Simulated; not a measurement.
# LaN: complex band structure, part 3 of 3

Wanted: the complex bands of LaN across its gap.

PBE DFT, plane waves, PAW files (the session's first sound run).

So far, gap on path (eV): step 2 (the bulk crystal and its band edges, PBE) 1.09; step 6 (LDA) 0.978.

## 7. Complex bands at another level (continued)

Level of this step: LDA DFT, plane waves, PAW files; complex bands by layer matching along the plane's normal.

K parallel (-0.3333, 0.3333); values up to 1.5 1/Å, a degenerate pair printed once or twice; energies at which all values exceed this have no row. Im kz of the slowest decaying states against energy, zero at the highest filled level on the SCF mesh:

```csv
energy (eV),decay 1 (Å⁻¹),decay 2 (Å⁻¹),decay 3 (Å⁻¹),decay 4 (Å⁻¹)
-1.000,0.107,0.107,0.490,0.490
-0.510,0.211,0.211,0.606,0.606
-0.020,0.249,0.652,0.754,0.930
0.470,0.266,0.371,0.606,0.673
1.030,0.267,0.267,0.459,0.677
1.520,0.256,0.256,0.501,0.600
```

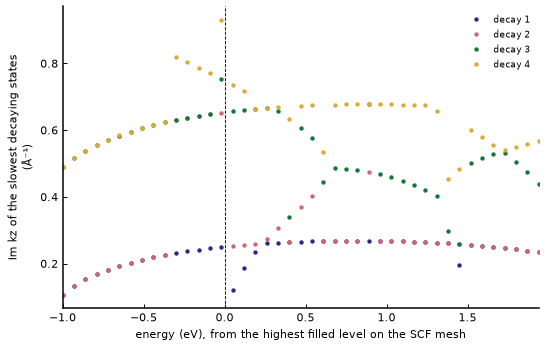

Im kz of the slowest decaying states, plotted against energy.

K parallel (-0.3333, 0.3333). Re kz of states that move upwards, channel 1 against energy, zero at the highest filled level on the SCF mesh:

```csv
energy (eV),"Re kz of states that move upwards, channel 1 (Å⁻¹)"
-1.00,0.458
-0.86,0.515
-0.65,-0.461
-0.51,-0.402
-0.30,-0.302
-0.16,-0.218
-0.02,-0.0751
0.05,-
0.19,-
0.40,-
0.54,-
0.75,-
0.89,-
1.10,-
1.24,-
1.45,-
1.59,0.221
1.80,0.431
1.94,-0.515
```

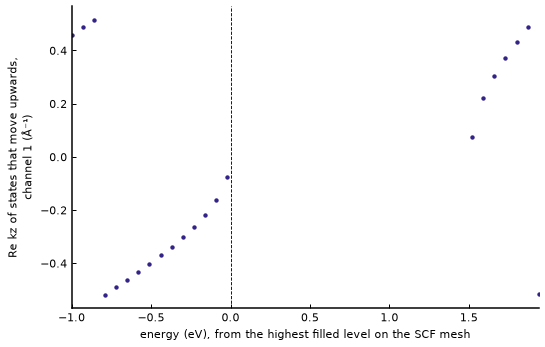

Re kz of states that move upwards, channel 1 against energy.

At the listed wavevectors the last open channel is at -0.02 eV and the next at +1.03 eV on the grid. At +0.47 eV, the grid energy nearest the filling level (the middle of the gap on the SCF mesh), the slowest state at the listed wavevectors decays with κ = 0.185 Å⁻¹, its amplitude falling by e over 5.4 Å; the first such run, plane (001), gave 0.197 Å⁻¹ over as many of its listed wavevectors.

## 8. The same cell, other settings

This step: PBE DFT, plane waves, PAW files; complex bands by layer matching along the plane's normal; changed: basis.ecutwfc = "250 eV", hamiltonian.xc = "rpbe", scf.mixing.preconditioner = "local_kerker".

This run repeats an earlier one, its twin (the complex run, plane (001)), with three settings changed (hamiltonian.xc, scf.mixing.preconditioner, basis.ecutwfc; files written aside). It is meant to test how much rests on the functional, whether the numerical route changes the result or only the time and whether the cutoff is converged. Where the input is shown as a difference, that is against the step before, not the twin.

Contents of input.yaml:

```yaml
crystal:
  lattice:
    - [4.136222531, 0.0, 0.0]
    - [2.0681112655, 3.5820737876, 0.0]
    - [0.0, 0.0, 5.9225931]
  atoms:
    - { symbol: La, position: [0.3333333333, 0.3333333333, 0.99754766] }
    - { symbol: La, position: [0.6666666667, 0.6666666667, 0.49754766] }
    - { symbol: "N", position: [0.3333333333, 0.3333333333, 0.41245234] }
    - { symbol: "N", position: [0.6666666667, 0.6666666667, 0.91245234] }
kpoints:
  mp_grid: { grid: [6, 6, 4] }
scf:
  occupations: { method: fixed }
  mixing: { preconditioner: local_kerker }
hamiltonian:
  xc: rpbe
output:
  eigenvalues: true
  transmission:
    leads: [[0, 0]]
    kpoints: [[0.0, 0.0], [-0.3333, 0.3333], [0.5, 0.0]]
    e_range: [-1.0, 2.09]
    de: 0.08
basis:
  ecutwfc: "250 eV"
```

On the command line:

```
$ dft run input.yaml --threads 2 --pin off --max-ram 4096MiB --backend cpu --events-out ev --progress --plain --runs-dir out
```

Numbers of over 12 decimals in the logs are rounded to 6 here.

The program printed:

```text
Warning: basis.ecutwfc = 250 eV is below the records' recommended 420 eV, and the density's cutoff is lower with it unless basis.ecutrho_ratio is high enough to keep the records' density cutoff: compare with a run at a higher cutoff
[...]
Crystal: 4 atoms, lattice volume = 87.751 Å³
Basis set: ecut = 250 eV, 783 PW (Γ)
Bands: 20, of which v1, the nominal top of the filled ones, is band 16 counted from 1 (15 counted from 0)
Symmetry: 12 space group operations
[...]
k-points: 21 of 144 (time reversal used)
[...]
SCF iter   1: F=—  HF=-13293.332291 eV  |F-HF|=—  |Δ(HF+E_count)|=         —  Δρ=2.18e-2  dr2=1.78e-1  ethr=1.77e-3  ⟨swp⟩=4.0  Hψ=1789  notcnv=0  defer=30
[...]
SCF iter   7: F=-13293.334451 eV  HF=-13293.334451 eV  |F-HF|=2.00e-9  |Δ(HF+E_count)|=   6.60e-8  Δρ=1.23e-6  dr2=2.18e-9  ethr=1.65e-10  ⟨swp⟩=1.0  Hψ=1210  notcnv=0
SCF 1 converged in 7 iterations: F = -13293.334451 eV  dr2 = 2.18e-9
[...]
transmission: 8 of 24 steps passed
transmission: 16 of 24 steps passed
transmission: 24 of 24 steps passed
SCF converged after 7 iterations
Free energy (F): -13293.334451 eV
[...]
Internal energy: -13293.334451 eV  (E = F + TS)
E sigma→0 (E₀):  -13293.334451 eV
Fermi energy:    9.744445 eV
[...]
--- Band table (eV; the first three rows and the last of 21) ---
  k-point 0: bands = [... 12 lower, 8.0106, 8.0106, 8.2533, 9.2045, 10.9674, 12.5368, 12.5368, 12.9991]
  k-point 1: bands = [... 12 lower, 7.8158, 7.8497, 7.8497, 8.6025, 11.4472, 12.7152, 12.7548, 12.7548]
  k-point 2: bands = [... 12 lower, 7.5867, 7.5867, 7.8334, 7.8334, 12.1424, 12.1424, 13.0917, 13.0917]
  k-point 20: bands = [... 12 lower, 8.3831, 8.3831, 8.9274, 8.9274, 11.8050, 11.8050, 13.2282, 13.2282]
--- Transmission ---
  basis      : 85 plane waves across, 8 finite elements along
  points     : 3, as listed
[...]
crystal 0  : N2La2, at the sites [0, 0], period 5.9226 Å: whole cells are its period
[...]
channels       : 0.000000e0 a spin
[...]
slowest decay  : 0.2047 /Å at (0.0000, 0.0000)
```

Wall time 5.5 s (2 threads of Arm Neoverse V2, shared host); peak memory 0.3 GiB.

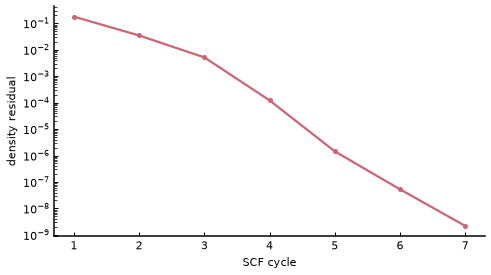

Residual by cycle in this run.

The run finished with changed settings (basis.ecutwfc = "250 eV", hamiltonian.xc = "rpbe" and scf.mixing.preconditioner = "local_kerker"); it serves as a test.

The least decay constant is 0.205 Å⁻¹ against 0.198 Å⁻¹ in the twin: a change of +4 %, at 0.42 times the CPU time.

Side by side:

```csv
quantity,this run,sound run,difference
Fermi energy (eV),9.7444,9.5747,0.170
gap on the k-mesh (eV),1.2229,1.0937,0.129
level to which the leads are filled (eV from the Fermi level),0.61145,0.54685,0.0646
"decay constant at the filling level, zone centre (Å⁻¹)",0.20465,0.19748,0.00717
"decay constant at the filling level, slowest listed point (Å⁻¹)",0.2047,0.1975,0.00720
```

The two runs differ clearly in the gap on the k-mesh: 1.22 eV against 1.09 eV.

## 9. Outcome

```json
{
 "band gap": "1.09 eV",
 "least decay constant at mid-gap, normal to (001)": "0.198 Å⁻¹",
 "least decay constant at mid-gap, normal to (100)": "0.233 Å⁻¹",
 "least decay constant on a mesh, normal to (001)": "0.194 Å⁻¹",
 "least decay constant, LDA": "0.185 Å⁻¹"
}
```

**Reading.** With PBE, the slowest decay at the wavevectors tried is κ = 0.198 Å⁻¹, normal to (001). Through such a film the transmission near mid-gap falls as exp(−2κd), a factor of ten every 5.8 Å. The decay depends on direction: 1.2 times faster normal to (100). A free electron under a barrier of half the gap would need a mass of 0.27 mₑ to decay at this rate. With LDA the gap goes from 1.09 to 0.978 eV and the decay constant, over the first 2 listed wavevectors, from 0.197 to 0.185 Å⁻¹. A semilocal functional narrows gaps, so real decay constants are likely larger.

[Logs are printed without paths, hosts, clocks, repeated set-up lines and the standing remarks that a program may print on its own settings, such as how far it seeks lower states.]

[Hosts, paths, dates, database ids (printed as entryN), source tags and the programs' standing remarks are cut or masked in the printed files.]
